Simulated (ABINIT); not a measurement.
# KIO3 (R3): G0W0 with and without spin-orbit coupling

Wanted: the effect of spin-orbit coupling on the quasiparticle gap of KIO3 (R3).

Program: ABINIT 10.8.3. Level of theory: PBEsol and many-body steps on it, plane waves. Results are calculated unless marked as measured.

## 1. The starting structure

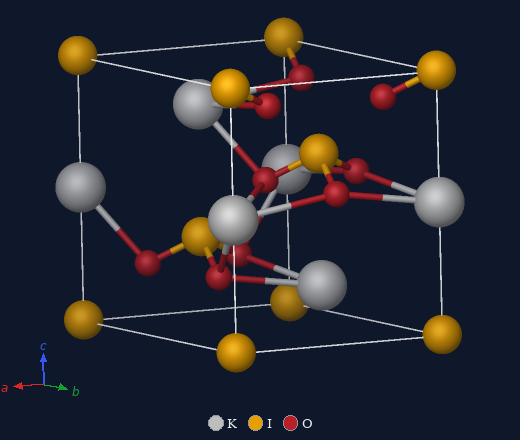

Start, viewed from a free direction; potassium light grey, iodine orange, oxygen red. This picture shows the conventional cell, with its axes. Bonds to atoms that aren't drawn are left out. Some periodic images of atoms are drawn too.

Coordinates:

```cif
data_structure
_symmetry_space_group_name_H-M 'P 1'
_symmetry_Int_Tables_number 1
_cell_length_a 4.5222
_cell_length_b 4.5222
_cell_length_c 4.5222
_cell_angle_alpha 88.485
_cell_angle_beta 88.485
_cell_angle_gamma 88.485
_cell_volume 92.38
loop_
_atom_site_label
_atom_site_type_symbol
_atom_site_fract_x
_atom_site_fract_y
_atom_site_fract_z
_atom_site_occupancy
K1 K 0.50579 0.50579 0.50579 1
I2 I 0.00474 0.00474 0.00474 1
O3 O 0.59998 0.03538 0.05734 1
O4 O 0.03538 0.05734 0.59998 1
O5 O 0.05734 0.59998 0.03538 1
```

The cell and positions are those that the Materials Project relaxed with its own functionals (PBE, PBE+U or r2SCAN), kept fixed. Spin-orbit coupling is left out unless a step names it.

## 2. Empty states on the mesh, 2×2×2 mesh, 68 bands

This step: ABINIT 10.8.3; DFT, PBEsol, plane waves, norm-conserving pseudopotentials.

The sums over transitions need many empty states on a uniform mesh; this step solves for them.

run.abi reads:

```
acell 3*1.0 Angstrom
rprim 
  3.155098949409 1.821597227778 2.678999402088
  -3.155098949409 1.821597227778 2.678999402088
  0.000000000000 -3.643194455506 2.678999402123
ntypat 3
znucl 19 53 8
natom 5
typat 1 2 3 3 3
xred 
  0.505789000000 0.505789000000 0.505789000000
  0.004742000000 0.004742000000 0.004742000000
  0.599984000000 0.035378000000 0.057337000000
  0.035378000000 0.057337000000 0.599984000000
  0.057337000000 0.599984000000 0.035378000000
pp_dirpath "pseudos"
pseudos "K.upf, I.upf, O.upf"
ecut 36
ngkpt 2 2 2
nshiftk 1
shiftk 0 0 0
kptopt 1
chksymbreak 0
iscf -2
irdden 1
istwfk *1
nband 68
nbdbuf 6
tolwfr 1e-09
nstep 60
prtvol 0
indata_prefix "in"
outdata_prefix "out"
tmpdata_prefix "tmp"
```

Launch:

```sh
OMP_NUM_THREADS=1 mpirun -n 8 abinit run.abi > log
```

Numbers of over 12 decimals in the logs are rounded to 6 here.

The program printed:

```text
.Version 10.8.3 of ABINIT. v10.8.2 released Aug 2026.

 Symmetries : space group R3 (#146); Bravais hR (rhombohedral)
[... echo of the input left out ...]
== DATASET  1 ==================================================================
-   mpi_nproc: 8, omp_nthreads: 1 (-1 if OMP is not activated)
-    --> not optimal distribution: autoparal keyword recommended in input file <--

--- !DatasetInfo
iteration_state: {dtset: 1, }
dimensions: {natom: 5, nkpt: 4, mband: 68, nsppol: 1, nspinor: 1, nspden: 1, mpw: 6433, }
cutoff_energies: {ecut:  36.0, pawecutdg:  -1.0, }
[...]
1.02562    1.02562    1.07485    1.07746    1.07746    1.14749    1.14749    1.15512
   1.17763    1.19411    1.19411    1.23939    1.26304    1.26304    1.26650    1.26995
   1.28392    1.28392    1.29494    1.36035
 prteigrs : prtvol=0 or 1, do not print more k-points.

== END DATASET(S) ==============================================================
================================================================================

 -outvars: echo values of variables after computation  --------
            nband          68
             nkpt           4
          spgroup         146
 [... the other variables as echoed above ...]

 Calculation completed.
```

It took 15 s on 8 MPI ranks of Arm Neoverse V1, shared host; peak memory 0.55 GiB; 1.9 min of CPU time.

This step gave:

```yaml
gap: 2.457 eV
k_of_the_valence_top: 0.5, 0.5, 0.5
k_of_the_conduction_bottom: 0.5, 0.5, 0.5
least_direct_gap: 2.457 eV
k_points_computed: 4
lowest_point_of_the_top_converged_band_above_the_valence_top: 31.90 eV
```

On this mesh the gap is 2.457 eV.

The density comes from a self-consistent run that is not shown.

## 3. Screening, 2×2×2 mesh, 62 bands, screening to 98 eV

The RPA dielectric matrix is built and inverted for each q.

This step: RPA screening on PBEsol, plane waves, norm-conserving pseudopotentials.

Changes to run.abi since step 2:

```diff
@@ -23,10 +23,11 @@
 chksymbreak 0
-iscf -2
-irdden 1
 istwfk *1
-nband 68
-nbdbuf 6
-tolwfr 1e-09
-nstep 60
-prtvol 0
+occopt 1
+irdwfk 1
+optdriver 3
+nband 62
+ecuteps 3.6
+inclvkb 0
+awtr 1
+symchi 1
 indata_prefix "in"
```

The program printed:

```text
.Version 10.8.3 of ABINIT. v10.8.2 released Aug 2026.

 Symmetries : space group R3 (#146); Bravais hR (rhombohedral)
[... echo of the input left out ...]
== DATASET  1 ==================================================================
-   mpi_nproc: 8, omp_nthreads: 1 (-1 if OMP is not activated)

--- !DatasetInfo
iteration_state: {dtset: 1, }
dimensions: {natom: 5, nkpt: 4, mband: 62, nsppol: 1, nspinor: 1, nspden: 1, mpw: 6433, }
cutoff_energies: {ecut:  36.0, pawecutdg:  -1.0, }
electrons: {nelect:   3.40000000E+01, charge:   0.00000000E+00, occopt:   1.00000000E+00, tsmear:   1.00000000E-02, }

 SCREENING: Calculation of the susceptibility and dielectric matrices

 Based on a program developped by R.W. Godby, V. Olevano, G. Onida, and L. Reining.
 Incorporated in ABINIT by V. Olevano, G.-M. Rignanese, and M. Torrent.
.Using double precision arithmetic ; gwpc =  8

[... cell and pseudopotentials left out ...]
--------------------------------------------------------------------------------

 ==== K-mesh for the wavefunctions ====
 Number of points in the irreducible wedge :     4
[... list of points left out ...]
 Together with  3 symmetry operations and time-reversal symmetry
 yields     8 points in the full Brillouin Zone.

 ==== Q-mesh for the screening function ====
 Number of points in the irreducible wedge :     4
[... list of points left out ...]
 Together with  3 symmetry operations and time-reversal symmetry
 yields     8 points in the full Brillouin Zone.

 setmesh: FFT mesh size selected  =    32x   32x   32
          total number of points  =        32768

 vcoul_init : cutoff-mode = AUXILIARY_FUNCTION
 q-points for optical limit:   1
     1)      0.000010    0.000020    0.000030

- screening: taking advantage of time-reversal symmetry
- Maximum band index for partially occupied states nbvw = 17
- Remaining bands to be divided among processors   nbcw = 45
- Number of bands treated by each node ~5

 Number of electrons calculated from density =   34.0000; Expected =   34.0000
 average of density, n =  0.054537
 r_s =    1.6358
 omega_plasma =   22.5269 [eV]

 calculating chi0 at frequencies [eV] :
  1    0.000000E+00    0.000000E+00
  2    0.000000E+00    2.252694E+01

--------------------------------------------------------------------------------
  q-point number  1        q = ( 0.000000, 0.000000, 0.000000) [r.l.u.]
--------------------------------------------------------------------------------
[... chi0 elements left out ...]
 For q-point:  0.000010 0.000020 0.000030
  dielectric constant =   5.4364
  dielectric constant without local fields =   6.4519

  Average fulfillment of the sum rule on Im[epsilon] for q-point    1 :     41.62  [%]
[... wings left out ...]
  q-point number  2        q = ( 0.500000, 0.000000, 0.000000) [r.l.u.]
--------------------------------------------------------------------------------
[... chi0 elements left out ...]
  Average fulfillment of the sum rule on Im[epsilon] for q-point    2 :     52.01  [%]

 [... 2 further q-points ...]
```

The job ended after 4.4 s (8 MPI ranks; peak memory 0.69 GiB; 34 s of CPU time).

This step gave:

```
ε∞ with local fields, on this mesh, along the program's q direction : 5.436
the same without local fields                                       : 6.452
plasma frequency                                                    : 22.53 eV
plane waves in the screening matrix                                 : 191
```

Local fields lower ε∞ by 16 %. On a Γ-centred mesh this coarse the value itself is usually too large, while a short band sum pulls it down.

## 4. Scalar-relativistic

The self-energy is evaluated for the states that the input lists, and the levels follow from it, in one-shot runs by the linearised quasiparticle equation.

This step: G0W0 on PBEsol, plane waves, norm-conserving pseudopotentials.

Changes to run.abi since step 3:

```diff
@@ -26,8 +26,17 @@
 irdwfk 1
-optdriver 3
+optdriver 4
 nband 62
+gwcalctyp 0
+ecutsigx 36
+symsigma 1
+nkptgw 2
+kptgw 
+  0.5000000000 0.5000000000 0.5000000000
+  0.0000000000 0.0000000000 0.0000000000
+bdgw 
+  16 19
+  15 20
 ecuteps 3.6
-inclvkb 0
-awtr 1
-symchi 1
+irdscr 1
+ppmodel 1
 indata_prefix "in"
```

The program printed:

```text
.Version 10.8.3 of ABINIT. v10.8.2 released Aug 2026.

 Symmetries : space group R3 (#146); Bravais hR (rhombohedral)
[... echo of the input left out ...]
== DATASET  1 ==================================================================
-   mpi_nproc: 8, omp_nthreads: 1 (-1 if OMP is not activated)

--- !DatasetInfo
iteration_state: {dtset: 1, }
dimensions: {natom: 5, nkpt: 4, mband: 62, nsppol: 1, nspinor: 1, nspden: 1, mpw: 6433, }
cutoff_energies: {ecut:  36.0, pawecutdg:  -1.0, }
electrons: {nelect:   3.40000000E+01, charge:   0.00000000E+00, occopt:   1.00000000E+00, tsmear:   1.00000000E-02, }

 SIGMA: Calculation of the GW corrections

 Based on a program developped by R.W. Godby, V. Olevano, G. Onida, and L. Reining.
 Incorporated in ABINIT by V. Olevano, G.-M. Rignanese, and M. Torrent.
.Using double precision arithmetic ; gwpc =  8

[... cell and pseudopotentials left out ...]
--------------------------------------------------------------------------------

 ==== K-mesh for the wavefunctions ====
 Number of points in the irreducible wedge :     4
[... list of points left out ...]
 Together with  3 symmetry operations and time-reversal symmetry
 yields     8 points in the full Brillouin Zone.

 ==== Q-mesh for screening function ====
 Number of points in the irreducible wedge :     4
[... list of points left out ...]
 Together with  3 symmetry operations and time-reversal symmetry
 yields     8 points in the full Brillouin Zone.

 vcoul_init : cutoff-mode = AUXILIARY_FUNCTION
 q-points for optical limit:   1
     1)      0.000010    0.000020    0.000030
 setmesh: FFT mesh size selected  =    48x   48x   48
          total number of points  =       110592

 Number of electrons calculated from density =   34.0000; Expected =   34.0000
 average of density, n =  0.054537
 r_s =    1.6358
 omega_plasma =   22.5269 [eV]

 === KS Band Gaps ===
  >>>> For spin  1
   Minimum direct gap =   2.4574 [eV], located at k-point      :   0.5000  0.5000  0.5000
   Fundamental gap    =   2.4574 [eV], Top of valence bands at :   0.5000  0.5000  0.5000
                                       Bottom of conduction at :   0.5000  0.5000  0.5000
 SIGMA fundamental parameters:
 PLASMON POLE MODEL  1
 number of plane-waves for SigmaX                 6433
 number of plane-waves for SigmaC and W            191
 number of plane-waves for wavefunctions          6433
 number of bands                                    62
 number of independent spin polarizations            1
 number of spinorial components                      1
 number of k-points in IBZ                           4
 number of q-points in IBZ                           4
 number of symmetry operations                       3
 number of k-points in BZ                            8
 number of q-points in BZ                            8
 number of frequencies for dSigma/dE                 9
 frequency step for dSigma/dE [eV]                0.25
 number of omega for Sigma on real axis              0
 max omega for Sigma on real axis  [eV]           0.00
 zcut for avoiding poles [eV]                     0.10

 EPSILON^-1 parameters (SCR file):
 dimension of the eps^-1 matrix on file            191
 dimension of the eps^-1 matrix used               191
 number of plane-waves for wavefunctions          6433
 number of bands                                    62
 number of q-points in IBZ                           4
 number of frequencies                               2
 number of real frequencies                          1
 number of imag frequencies                          1

 matrix elements of self-energy operator (all in [eV])

 Perturbative Calculation

--- !SelfEnergy_ee
iteration_state: {dtset: 1, }
kpoint     : [   0.500,    0.500,    0.500, ]
spin       : 1
KS_gap     :    2.457
QP_gap     :    4.075
Delta_QP_KS:    1.617
data: !SigmaeeData |
     Band     E0 <VxcDFT>   SigX SigC(E0)      Z dSigC/dE  Sig(E)    E-E0       E
       16   1.318 -19.348 -24.620   5.151   0.759  -0.317 -19.440  -0.093   1.226
       17   1.914 -16.956 -20.562   3.468   0.788  -0.269 -17.064  -0.109   1.805
       18   4.371 -13.616  -9.527  -2.233   0.813  -0.230 -12.107   1.509   5.880
       19   4.371 -13.616  -9.527  -2.233   0.813  -0.230 -12.107   1.509   5.880

--- !SelfEnergy_ee
iteration_state: {dtset: 1, }
kpoint     : [   0.000,    0.000,    0.000, ]
spin       : 1
KS_gap     :    5.973
QP_gap     :    7.173
Delta_QP_KS:    1.200
data: !SigmaeeData |
     Band     E0 <VxcDFT>   SigX SigC(E0)      Z dSigC/dE  Sig(E)    E-E0       E
       15   0.613 -18.621 -23.990   5.101   0.761  -0.314 -18.825  -0.204   0.408
       16   0.613 -18.621 -23.990   5.101   0.761  -0.314 -18.825  -0.204   0.408
       17   0.870 -18.685 -24.138   5.213   0.759  -0.318 -18.867  -0.182   0.688
       18   6.843  -9.380  -5.052  -3.122   0.845  -0.184  -8.361   1.018   7.861
       19   8.373 -16.604 -10.953  -2.944   0.784  -0.276 -14.482   2.121  10.495
       20   8.373 -16.604 -10.953  -2.944   0.784  -0.276 -14.482   2.121  10.495

== END DATASET(S) ==============================================================
================================================================================

 -outvars: echo values of variables after computation  --------
           etotal      0.0000000000E+00
            nband          62
             nkpt           4
          spgroup         146
 [... the other variables as echoed above ...]

 Calculation completed.
```

Wall time 4.1 s (8 MPI ranks); peak memory 0.75 GiB.

This step gave:

- G0W0 gap on the points computed: 4.075 eV
- starting gap on the mesh: 2.457 eV
- k of the valence top: 0.5, 0.5, 0.5
- k of the conduction bottom: 0.5, 0.5, 0.5
- Z at the valence top: 0.788
- Z at the conduction bottom: 0.813
- least direct G0W0 gap on the computed points: 4.075 eV

The gap on the mesh goes from 2.46 eV to 4.08 eV, a correction of +1.62 eV.

## 5. Empty states on the mesh, 2×2×2 mesh, 136 bands

This step: DFT, PBEsol with spin-orbit coupling, plane waves, norm-conserving pseudopotentials.

Changes to run.abi since step 4:

```diff
@@ -18,2 +18,3 @@
 ecut 36
+nspinor 2
 ngkpt 2 2 2
@@ -23,20 +24,10 @@
 chksymbreak 0
+iscf -2
+irdden 1
 istwfk *1
-occopt 1
-irdwfk 1
-optdriver 4
-nband 62
-gwcalctyp 0
-ecutsigx 36
-symsigma 1
-nkptgw 2
-kptgw 
-  0.5000000000 0.5000000000 0.5000000000
-  0.0000000000 0.0000000000 0.0000000000
-bdgw 
-  16 19
-  15 20
-ecuteps 3.6
-irdscr 1
-ppmodel 1
+nband 136
+nbdbuf 12
+tolwfr 1e-09
+nstep 60
+prtvol 0
 indata_prefix "in"
```

The program printed:

```text
.Version 10.8.3 of ABINIT. v10.8.2 released Aug 2026.

 Symmetries : space group R3 (#146); Bravais hR (rhombohedral)
[... echo of the input left out ...]
== DATASET  1 ==================================================================
-   mpi_nproc: 8, omp_nthreads: 1 (-1 if OMP is not activated)
-    --> not optimal distribution: autoparal keyword recommended in input file <--

--- !DatasetInfo
iteration_state: {dtset: 1, }
dimensions: {natom: 5, nkpt: 4, mband: 136, nsppol: 1, nspinor: 2, nspden: 1, mpw: 6433, }
cutoff_energies: {ecut:  36.0, pawecutdg:  -1.0, }
[...]
1.26029    1.26029    1.26618    1.26618    1.26650    1.26650    1.27004    1.27004
   1.28379    1.28379    1.28422    1.28422    1.29512    1.29512    1.36026    1.36048
 prteigrs : prtvol=0 or 1, do not print more k-points.

== END DATASET(S) ==============================================================
================================================================================

 -outvars: echo values of variables after computation  --------
            nband         136
             nkpt           4
          spgroup         146
 [... the other variables as echoed above ...]

 Calculation completed.
```

Elapsed: 90 s, on 8 MPI ranks; peak memory 0.73 GiB.

This step gave:

```yaml
gap: 2.279 eV
k_of_the_valence_top: 0.5, 0.5, 0.5
k_of_the_conduction_bottom: 0.5, 0.5, 0.5
least_direct_gap: 2.279 eV
k_points_computed: 4
lowest_point_of_the_top_converged_band_above_the_valence_top: 31.93 eV
```

On this mesh the gap is 2.279 eV.

The density comes from a self-consistent run that is not shown, made with spin-orbit coupling and fully relativistic files.

## 6. Screening, 2×2×2 mesh, 124 bands, screening to 98 eV

This step: RPA screening on PBEsol with spin-orbit coupling, plane waves, norm-conserving pseudopotentials.

Changes to run.abi since step 5:

```diff
@@ -24,10 +24,11 @@
 chksymbreak 0
-iscf -2
-irdden 1
 istwfk *1
-nband 136
-nbdbuf 12
-tolwfr 1e-09
-nstep 60
-prtvol 0
+occopt 1
+irdwfk 1
+optdriver 3
+nband 124
+ecuteps 3.6
+inclvkb 0
+awtr 1
+symchi 1
 indata_prefix "in"
```

The program printed:

```text
.Version 10.8.3 of ABINIT. v10.8.2 released Aug 2026.

 Symmetries : space group R3 (#146); Bravais hR (rhombohedral)
[... echo of the input left out ...]
== DATASET  1 ==================================================================
-   mpi_nproc: 8, omp_nthreads: 1 (-1 if OMP is not activated)

--- !DatasetInfo
iteration_state: {dtset: 1, }
dimensions: {natom: 5, nkpt: 4, mband: 124, nsppol: 1, nspinor: 2, nspden: 1, mpw: 6433, }
cutoff_energies: {ecut:  36.0, pawecutdg:  -1.0, }
electrons: {nelect:   3.40000000E+01, charge:   0.00000000E+00, occopt:   1.00000000E+00, tsmear:   1.00000000E-02, }

 SCREENING: Calculation of the susceptibility and dielectric matrices

 Based on a program developped by R.W. Godby, V. Olevano, G. Onida, and L. Reining.
 Incorporated in ABINIT by V. Olevano, G.-M. Rignanese, and M. Torrent.
.Using double precision arithmetic ; gwpc =  8

[... cell and pseudopotentials left out ...]
--------------------------------------------------------------------------------

 ==== K-mesh for the wavefunctions ====
 Number of points in the irreducible wedge :     4
[... list of points left out ...]
 Together with  3 symmetry operations and time-reversal symmetry
 yields     8 points in the full Brillouin Zone.

 ==== Q-mesh for the screening function ====
 Number of points in the irreducible wedge :     4
[... list of points left out ...]
 Together with  3 symmetry operations and time-reversal symmetry
 yields     8 points in the full Brillouin Zone.

 setmesh: FFT mesh size selected  =    32x   32x   32
          total number of points  =        32768

 vcoul_init : cutoff-mode = AUXILIARY_FUNCTION
 q-points for optical limit:   1
     1)      0.000010    0.000020    0.000030

- screening: taking advantage of time-reversal symmetry
- Maximum band index for partially occupied states nbvw = 34
- Remaining bands to be divided among processors   nbcw = 90
- Number of bands treated by each node ~11

 Number of electrons calculated from density =   34.0000; Expected =   34.0000
 average of density, n =  0.054537
 r_s =    1.6358
 omega_plasma =   22.5269 [eV]

 calculating chi0 at frequencies [eV] :
  1    0.000000E+00    0.000000E+00
  2    0.000000E+00    2.252694E+01

--------------------------------------------------------------------------------
  q-point number  1        q = ( 0.000000, 0.000000, 0.000000) [r.l.u.]
--------------------------------------------------------------------------------
[... chi0 elements left out ...]
 For q-point:  0.000010 0.000020 0.000030
  dielectric constant =   5.4009
  dielectric constant without local fields =   6.4026

  Average fulfillment of the sum rule on Im[epsilon] for q-point    1 :     41.63  [%]
[... wings left out ...]
  q-point number  2        q = ( 0.500000, 0.000000, 0.000000) [r.l.u.]
--------------------------------------------------------------------------------
[... chi0 elements left out ...]
  Average fulfillment of the sum rule on Im[epsilon] for q-point    2 :     52.15  [%]

 [... 2 further q-points ...]
```

Wall time 17 s (8 MPI ranks); peak memory 2.2 GiB; 2.2 min of CPU time.

Numbers from this step:

```
ε∞ with local fields, on this mesh, along the program's q direction : 5.401
the same without local fields                                       : 6.403
plasma frequency                                                    : 22.53 eV
plane waves in the screening matrix                                 : 191
```

(Part 1 of 2 ends here.)

[Paths, hosts, dates, memory and timing lines, banners, echoed tables and standing remarks are left out of the program output.]

[Logs are printed without paths, hosts, clocks, repeated set-up lines and the standing remarks that a program may print on its own settings, such as how far it seeks lower states.]

[Runs of the session that timed out or met a known fault of the program may be left out.]

[Hosts, paths, dates, database ids (printed as entryN), source tags and the programs' standing remarks are cut or masked in the printed files.]

[G0W0 gaps are taken among the corrected bands and points alone; a level outside them can change the order at an edge.]

[Where the unnamed code stands beside ABINIT at settings called matched, ABINIT's density can come from a denser mesh and the files from another edition; pairs whose starting gaps differed by over 0.03 eV were left out, so agreement reads better than it is.]
